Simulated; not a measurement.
**Two runs on MoS2**

System: MoS2 (R-3m, 3 atoms in the cell).
Method of run A: DFT r2SCAN+U, scalar-relativistic, plane waves, PAW, Ueff = 4 eV on Mo atom 1 d, spin-polarised.

The structure derives from an entry of the Crystallography Open Database. Text and figures count atoms from 1; the logs count them from 0 in places.

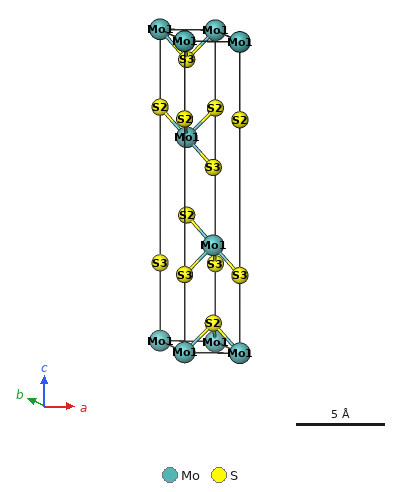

The structure (ball-and-stick view of the cell 3 times as large as that of the calculation, set on its symmetry axes, seen slightly off an axis; atoms are numbered from 1 in the order of the input). An atom can appear more than once, as a periodic image. Near neighbours in the periodic cell (some may lie outside the picture): Mo has 6 S at 2.39 Å; S has 3 Mo at 2.39 Å.

## Input, run A
```yaml
crystal:
  lattice:
    - [1.58550029, 0.91538902, 6.11499825]
    - [-1.58550029, 0.91538902, 6.11499825]
    - [0.0, -1.83077804, 6.11499825]
  atoms:
    - { symbol: Mo, position: [0.0, 0.0, 0.0], spin: 2.0 }
    - { symbol: S, position: [0.75, 0.75, 0.75] }
    - { symbol: S, position: [0.25, 0.25, 0.25] }
basis:
  ecutwfc: 500
  ecutrho_ratio: 4
kpoints:
  mp_grid: { grid: [7, 7, 7] }
hamiltonian:
  xc: r2scan
  hubbard:
    sites:
      - { site: 0, l: d, u_eff: 4.0, starting_ns: [{ spin: up, occupation_matrix: s0up }, { spin: down, occupation_matrix: s0down }] }
    occupation_matrices:
      s0up:
        matrix:
          - [0.02, 0.0, 0.0, 0.0, 0.0]
          - [0.0, 0.02, 0.0, 0.0, 0.0]
          - [0.0, 0.0, 0.97, 0.0, 0.0]
          - [0.0, 0.0, 0.0, 0.25587, 0.41042]
          - [0.0, 0.0, 0.0, 0.41042, 0.73413]
      s0down:
        matrix:
          - [0.02, 0.0, 0.0, 0.0, 0.0]
          - [0.0, 0.02, 0.0, 0.0, 0.0]
          - [0.0, 0.0, 0.02, 0.0, 0.0]
          - [0.0, 0.0, 0.0, 0.02, 0.0]
          - [0.0, 0.0, 0.0, 0.0, 0.02]
    ns_hold: { iters: 12 }
scf:
  occupations: { method: gaussian, width: 0.05 }
  lower_state_search: "off"
  max_iter: 150
output:
  forces: true
  stress: true
  eigenvalues: true
  populations: true
  hubbard: { sites: [{ site: 0, l: d }] }
magnetization:
  spin_polarized: true
```

Launched with:
```bash
dft run input.yaml --threads 4 --pin off --max-ram 6144MiB --backend cpu --events-out ev --progress --plain --runs-dir out
```

Hardware: 4 threads of Arm Neoverse V1, 24 GiB of memory available, shared host.

## Output, shortened to warnings, some set-up lines, iterations and results (run A)
```
Warning: crystal.symmetry: narrowed to the stabiliser of the occupation matrices — unitary ops 12 → 2; lowered by the specified shell (site 0, l: d); largest admitted image defect 4.4e-16, smallest excluded 7.1e-1 — at a splitting's scale: the group the occupation matrices' own texture admits
WARN: hamiltonian.hubbard: on 1 of 2 specified blocks the occupation matrix of this SCF's result fails the test of the specified filling. At site 0 ↑ (sites count from 0 in the list of atoms of the cell that this SCF solves) the least filled combination of the orbitals specified full has occupation 0.601, and the fullest combination of the orbitals specified empty has occupation 0.856; the …
Basis set: ecut = 500 eV, 1355 PW (Γ), FFT grids on a1−a3, a2−a3, a3, exchange–correlation on 96×96×192 points (64 copies of the dense FFT grid, shifted against one another)
Symmetry: 2 space group operations
k-points: 172 of 343
Initial density: superposition of atomic densities (chi_scale 0.1, normalization cell)
[...]
SCF iter   1: F=—  HF=-6775.243553 eV  |F-HF|=—  |Δ(HF+E_count)|=         —  Δρ=7.79e-2 (↑7.79e-2 ↓4.40e-2)  dr2=1.08e1  dr2_τ=1.58e-1  dr2_m=5.52e-1  M=1.499 μB ∫|m|=1.638 …
SCF iter   2: F=—  HF=-6773.827859 eV  |F-HF|=—  |Δ(HF+E_count)|=    1.42e0  Δρ=4.80e-2 (↑4.80e-2 ↓3.07e-2)  dr2=3.74e0  dr2_τ=2.63e-2  dr2_m=2.46e-1  M=1.530 μB ∫|m|=1.693 …
SCF iter   3: F=—  HF=-6773.203482 eV  |F-HF|=—  |Δ(HF+E_count)|=   6.24e-1  Δρ=2.14e-2 (↑1.40e-2 ↓2.14e-2)  dr2=2.23e-1  dr2_τ=5.34e-2  dr2_m=1.03e-1  M=1.432 μB ∫|m|=1.687 …
SCF iter   4: F=—  HF=-6773.434063 eV  |F-HF|=—  |Δ(HF+E_count)|=   2.31e-1  Δρ=2.25e-2 (↑2.25e-2 ↓1.37e-2)  dr2=7.80e-1  dr2_τ=1.39e-2  dr2_m=6.80e-2  M=1.504 μB ∫|m|=1.709 …
SCF iter   5: F=—  HF=-6773.318178 eV  |F-HF|=—  |Δ(HF+E_count)|=   1.16e-1  Δρ=8.81e-3 (↑7.77e-3 ↓8.81e-3)  dr2=1.37e-2  dr2_τ=8.19e-3  dr2_m=3.19e-2  M=1.445 μB ∫|m|=1.699 …
[... 21 lines ...]
SCF iter  27: F=-6776.434203 eV  HF=-6776.434203 eV  |F-HF|=4.95e-7  |Δ(HF+E_count)|=   1.53e-5  Δρ=4.29e-5 (↑4.29e-5 ↓2.87e-5)  dr2=1.32e-6  dr2_τ=1.53e-8  dr2_m=1.10e-7  …
SCF iter  28: F=-6776.434208 eV  HF=-6776.434207 eV  |F-HF|=5.07e-7  |Δ(HF+E_count)|=   4.32e-6  Δρ=3.08e-5 (↑3.08e-5 ↓2.56e-5)  dr2=8.89e-7  dr2_τ=1.54e-8  dr2_m=1.59e-8  …
SCF iter  29: F=-6776.434209 eV  HF=-6776.434209 eV  |F-HF|=5.38e-9  |Δ(HF+E_count)|=   1.63e-6  Δρ=1.81e-5 (↑1.81e-5 ↓1.74e-5)  dr2=4.12e-7  dr2_τ=7.00e-9  dr2_m=6.11e-9  …
SCF iter  30: F=-6776.434209 eV  HF=-6776.434209 eV  |F-HF|=1.31e-7  |Δ(HF+E_count)|=   5.64e-7  Δρ=7.53e-6 (↑7.52e-6 ↓7.53e-6)  dr2=6.12e-8  dr2_τ=1.02e-9  dr2_m=2.88e-9  …
SCF 1 converged in 30 iterations: F = -6776.434209 eV  dr2 = 6.12e-8
this state was not tested for a lower state beside it, because the mixer in use, unlike msr1, does not test its closes by its own steps (another_mixer; see scf.mixing.algorithm and scf.lower_state_search)
SCF converged after 30 iterations
Magnetization: 1.7486 μB (13.8743 up, 12.1257 down)
Absolute magnetization: 2.0447 μB (∫|ρ↑−ρ↓|, with the PAW one-centre terms)
Spin contamination: 0.1550 ħ² per cell (⟨S²⟩ above its minimum at these occupations)
Per-site moments (μB) at R_I (Å): [(1.333706450575456, 0.9838642517170558), (-0.040463734569755626, 0.9838642517170562), (-0.0404637345697555, 0.9838642517170558)]
Free energy (F): -6776.434209 eV
Harris-Foulkes:  -6776.434209 eV  (|F-HF|=1.31e-7)
Internal energy: -6776.432796 eV  (E = F + TS)
E sigma→0 (E₀):  -6776.433503 eV
Entropy (-TS):   -0.001413 eV (-0.471 meV/atom)
Fermi energy:    10.913767 eV
--- Per-component energies (eV) ---
  E_band       = -174.274389
  E_kinetic    = 661.719415
  E_local      = -1979.456231  (includes V_loc(G=0)·N_el)
  E_nonlocal   = 200.909809
  E_hartree    = 761.647486
  E_xc         = -364.549436
  E_vxc        = -448.347999  (∫ρ·V_xc dr)
  E_hubbard    = 3.790710  (on-site DFT+U / exact-exchange correction)
  E_vhub       = -2.361449  (the Hubbard potential's part of the band-sum identity)
  E_paw        = -4437.113761  (= ΣΔE_a)
  E_vpaw       = -155.733197  (= ΣTr[D̂ρ^β])
  E_aug_tail   = 0.000008  (compensation charges beyond the density's cutoff)
  E_vtau       = 25.698299  (kinetic-family band-sum trace: ∫τ·v_τ [+ j·A + Jᵃ·Aᵃ] dr)
  E_ewald      = -1622.940059
  E_core_change = -0.440737  (= ΣΔE_core)
  E_smearing   = -0.001413  (= −TS)
  E_closure    = -0.000000  (closes the sum)
  Σ components = -6776.434209   (vs F -6776.434209, Δ=0.00e0)
--- Specified on-site occupations, and those of the state reported ---
  electrons in the specified blocks: 2.1000 specified, 4.9713 found
  site 0 (l=d) ↑: largest change of an orbital's occupation 0.8557; electrons 2.0000 specified, 3.4039 found; spectral distance 0.8593
  site 0 (l=d) ↓: largest change of an orbital's occupation 0.4260; electrons 0.1000 specified, 1.5674 found; spectral distance 0.7001
--- Forces (eV/Å), atoms counted from 1 ---
  atom   1  Mo     0.00000000     0.00000000     0.00000000
  atom   2  S     -0.00007478     0.00006579     1.23451175
  atom   3  S      0.00007478    -0.00006579    -1.23451175
  max |Σ_I F_I| component: 0.00e0 eV/Å
--- Stress (GPa, compression-positive) ---
       22.849779      -0.001938      -0.000925
       -0.001938      22.849289       0.000657
       -0.000957       0.000570      12.047023
  P = ⅓ Tr σ = 19.2487 GPa (192.487 kbar)
Occupation matrices written to [file]
--- Löwdin populations: 3 sites ---
[...]
```

For run B the input was changed thus:
```diff
-    - { symbol: Mo, position: [0.0, 0.0, 0.0], spin: 2.0 }
+    - { symbol: Mo, position: [0.0, 0.0, 0.0], spin: 3.0 }
-          - [0.02, 0.0, 0.0, 0.0, 0.0]
-          - [0.0, 0.02, 0.0, 0.0, 0.0]
-          - [0.0, 0.0, 0.97, 0.0, 0.0]
-          - [0.0, 0.0, 0.0, 0.25587, 0.41042]
-          - [0.0, 0.0, 0.0, 0.41042, 0.73413]
+          - [0.57327, 0.3461, 0.11064, 0.28847, 0.06527]
+          - [0.3461, 0.41188, -0.10263, 0.10787, -0.27706]
+          - [0.11064, -0.10263, 0.939, -0.07187, -0.02346]
+          - [0.28847, 0.10787, -0.07187, 0.25571, 0.26144]
+          - [0.06527, -0.27706, -0.02346, 0.26144, 0.77014]
```

Predict how the results change.

With the same functional and potentials, run B lies 4.0 meV per atom higher. The net moment of the cell goes from 1.75 to 1.93 μB. The pressure goes from 19.25 to 21.18 GPa. The largest force goes from 1.235 to 1.319 eV/Å. On the same kind of shared host run B took about 3.2 times as long.

## Output, shortened to warnings, some set-up lines, iterations and results (run B)
```
Warning: crystal.symmetry: narrowed to the stabiliser of the occupation matrices — unitary ops 12 → 2; lowered by the specified shell (site 0, l: d); largest admitted image defect 4.4e-16, smallest excluded 3.8e-1 — at a splitting's scale: the group the occupation matrices' own texture admits
WARN: hamiltonian.hubbard: on 1 of 2 specified blocks the occupation matrix of this SCF's result fails the test of the specified filling. At site 0 ↑ (sites count from 0 in the list of atoms of the cell that this SCF solves) the least filled combination of the orbitals specified full has occupation 0.559, and the fullest combination of the orbitals specified empty has occupation 0.835; the …
Basis set: ecut = 500 eV, 1355 PW (Γ), FFT grids on a1−a3, a2−a3, a3, exchange–correlation on 96×96×192 points (64 copies of the dense FFT grid, shifted against one another)
Symmetry: 2 space group operations
k-points: 172 of 343
Initial density: superposition of atomic densities (chi_scale 0.1, normalization cell)
[...]
SCF iter   1: F=—  HF=-6774.922491 eV  |F-HF|=—  |Δ(HF+E_count)|=         —  Δρ=8.94e-2 (↑8.94e-2 ↓4.69e-2)  dr2=8.59e0  dr2_τ=1.85e-1  dr2_m=1.34e0  M=1.827 μB ∫|m|=2.185 μB …
SCF iter   2: F=—  HF=-6774.000560 eV  |F-HF|=—  |Δ(HF+E_count)|=   9.22e-1  Δρ=5.62e-2 (↑5.62e-2 ↓3.46e-2)  dr2=3.00e0  dr2_τ=2.92e-2  dr2_m=6.10e-1  M=1.809 μB ∫|m|=2.247 …
SCF iter   3: F=—  HF=-6773.597775 eV  |F-HF|=—  |Δ(HF+E_count)|=   4.03e-1  Δρ=2.85e-2 (↑2.01e-2 ↓2.85e-2)  dr2=1.86e-1  dr2_τ=4.45e-2  dr2_m=2.49e-1  M=1.729 μB ∫|m|=2.355 …
SCF iter   4: F=—  HF=-6773.825966 eV  |F-HF|=—  |Δ(HF+E_count)|=   2.28e-1  Δρ=2.70e-2 (↑2.70e-2 ↓1.59e-2)  dr2=5.92e-1  dr2_τ=1.44e-2  dr2_m=1.62e-1  M=1.763 μB ∫|m|=2.310 …
SCF iter   5: F=—  HF=-6773.764182 eV  |F-HF|=—  |Δ(HF+E_count)|=   6.18e-2  Δρ=1.27e-2 (↑1.19e-2 ↓1.27e-2)  dr2=1.16e-2  dr2_τ=7.14e-3  dr2_m=7.21e-2  M=1.723 μB ∫|m|=2.354 …
[... 41 lines ...]
SCF iter  47: F=-6776.422162 eV  HF=-6776.422161 eV  |F-HF|=8.03e-7  |Δ(HF+E_count)|=   2.45e-6  Δρ=3.25e-5 (↑3.25e-5 ↓3.06e-5)  dr2=3.76e-7  dr2_τ=4.61e-8  dr2_m=3.22e-7  …
SCF iter  48: F=-6776.422164 eV  HF=-6776.422164 eV  |F-HF|=9.99e-9  |Δ(HF+E_count)|=   3.54e-6  Δρ=7.85e-6 (↑7.85e-6 ↓7.06e-6)  dr2=5.15e-8  dr2_τ=2.54e-9  dr2_m=1.21e-8  …
SCF iter  49: F=-6776.422164 eV  HF=-6776.422164 eV  |F-HF|=1.54e-9  |Δ(HF+E_count)|=   6.25e-8  Δρ=1.58e-6 (↑1.58e-6 ↓1.39e-6)  dr2=3.03e-9  dr2_τ=1.51e-10  dr2_m=2.90e-10  …
SCF iter  50: F=-6776.422164 eV  HF=-6776.422164 eV  |F-HF|=1.52e-9  |Δ(HF+E_count)|=  3.64e-12  Δρ=1.58e-6 (↑1.58e-6 ↓1.39e-6)  dr2=3.01e-9  dr2_τ=1.51e-10  dr2_m=2.91e-10  …
SCF 1 converged in 50 iterations: F = -6776.422164 eV  dr2 = 3.01e-9
SCF converged after 50 iterations
Magnetization: 1.9267 μB (13.9634 up, 12.0366 down)
Absolute magnetization: 2.4166 μB (∫|ρ↑−ρ↓|, with the PAW one-centre terms)
Spin contamination: 0.2336 ħ² per cell (⟨S²⟩ above its minimum at these occupations)
Per-site moments (μB) at R_I (Å): [(1.5265571994067642, 0.9838642517170558), (-0.08520810808728828, 0.9838642517170562), (-0.08520810808728817, 0.9838642517170558)]
Free energy (F): -6776.422164 eV
Harris-Foulkes:  -6776.422164 eV  (|F-HF|=1.52e-9)
Internal energy: -6776.420501 eV  (E = F + TS)
E sigma→0 (E₀):  -6776.421333 eV
Entropy (-TS):   -0.001664 eV (-0.555 meV/atom)
Fermi energy:    10.863429 eV
--- Per-component energies (eV) ---
  E_band       = -173.533699
  E_kinetic    = 662.518303
  E_local      = -1981.218396  (includes V_loc(G=0)·N_el)
  E_nonlocal   = 201.461892
  E_hartree    = 762.706644
  E_xc         = -364.759786
  E_vxc        = -448.698077  (∫ρ·V_xc dr)
  E_hubbard    = 3.626721  (on-site DFT+U / exact-exchange correction)
  E_vhub       = -2.667214  (the Hubbard potential's part of the band-sum identity)
  E_paw        = -4437.375090  (= ΣΔE_a)
  E_vpaw       = -156.095484  (= ΣTr[D̂ρ^β])
  E_aug_tail   = 0.000008  (compensation charges beyond the density's cutoff)
  E_vtau       = 25.751812  (kinetic-family band-sum trace: ∫τ·v_τ [+ j·A + Jᵃ·Aᵃ] dr)
  E_ewald      = -1622.940059
  E_core_change = -0.440737  (= ΣΔE_core)
  E_smearing   = -0.001664  (= −TS)
  E_closure    = 0.000000  (closes the sum)
  Σ components = -6776.422164   (vs F -6776.422164, Δ=0.00e0)
--- Specified on-site occupations, and those of the state reported ---
  electrons in the specified blocks: 3.0500 specified, 4.9603 found
  site 0 (l=d) ↑: largest change of an orbital's occupation 0.8376; electrons 2.9500 specified, 3.5460 found; spectral distance 0.7866
  site 0 (l=d) ↓: largest change of an orbital's occupation 0.4126; electrons 0.1000 specified, 1.4143 found; spectral distance 0.6484
--- Forces (eV/Å), atoms counted from 1 ---
  atom   1  Mo     0.00000000     0.00000000     0.00000000
  atom   2  S     -0.00001038    -0.02021637     1.31856598
  atom   3  S      0.00001038     0.02021637    -1.31856598
  max |Σ_I F_I| component: 0.00e0 eV/Å
--- Stress (GPa, compression-positive) ---
       23.871861      -0.000715      -0.000144
       -0.000714      27.160245      -0.178770
       -0.000145      -0.178755      12.521490
  P = ⅓ Tr σ = 21.1845 GPa (211.845 kbar)
Occupation matrices written to [file]
--- Löwdin populations: 3 sites ---
  site symbol       q [e]    m [muB]
     0     Mo     13.4567     2.1549
     1      S      6.1787    -0.1222
     2      S      6.1787    -0.1222
  spilling = 0.007154 (of n_electrons = 26.000000)
[...]
```

## The two runs side by side

| quantity | run A | run B |
| --- | --- | --- |
| outcome | converged | converged |
| free energy per atom (eV) | −2258.8114 | −2258.8074 |
| energy per atom, smearing taken to zero (eV) | −2258.8112 | −2258.8071 |
| gap on the mesh (eV) | 0.00 | 0.00 |
| net moment of the cell (μB) | 1.75 | 1.93 |
| absolute moment of the cell (μB) | 2.04 | 2.42 |
| pressure (GPa) | 19.25 | 21.18 |
| largest force (eV/Å) | 1.235 | 1.319 |
| irreducible k-points | 172 | 172 |
| plane waves at Γ | 1355 | 1355 |
| wall time (shared host) | 37 s | 2 min |

For run A: Warnings: the typed occupations were not kept; the state was not tested for a lower one; the occupation matrices lower the symmetry. The cell is under a pressure of 19.2 GPa at this level, so it is not at its equilibrium volume. For run B: Warnings: the typed occupations were not kept; the occupation matrices lower the symmetry.
